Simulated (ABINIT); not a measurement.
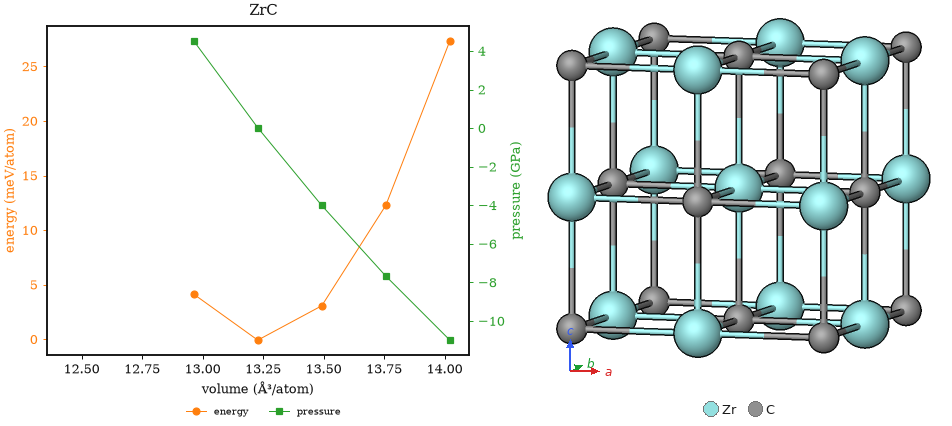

The picture above shows the energy and pressure against volume for ZrC, space group Fm-3m (No. 225). The conventional cell is drawn beside the plot.

Structure:
```yaml
crystal:
  lattice:
    - [0.00000, 2.36500, 2.36500]
    - [2.36500, 0.00000, 2.36500]
    - [2.36500, 2.36500, 0.00000]
  atoms:
    - { symbol: Zr, position: [0.50000, 0.50000, 0.50000] }
    - { symbol: C, position: [0.00000, 0.00000, 0.00000] }
```

Method: plane-wave DFT, no spin polarisation; energies at scaled volumes of the given cell, shape and fractions fixed, counted from the fit's minimum, third-order Birch-Murnaghan fit (ABINIT 10.8.3). Level: RPBE.

k mesh 10×10×10; occupations Fermi–Dirac; smearing width 0.05 eV; potentials JTH PAW PBE v2.0; wave cutoff 544.2 eV; program settings ecut fine grid 1088.46 eV.

The points at volume 12.43 Å³/atom and 12.70 Å³/atom are left out of the plot. What values does the calculation give there?

```
volume (Å³/atom)  energy (meV/atom)  pressure (GPa)
           12.43              36.76           15.00
           12.70              16.10            9.49
```

Keep in mind: pressures at fixed basis lie under the slope of the energies.

Cost: the RPBE equation of state behind this (2 atoms in its input) took 90 s of wall time on one thread of Arm Neoverse V1. Command: `abinit run.abi > log 2>&1`. The host was shared with other jobs.
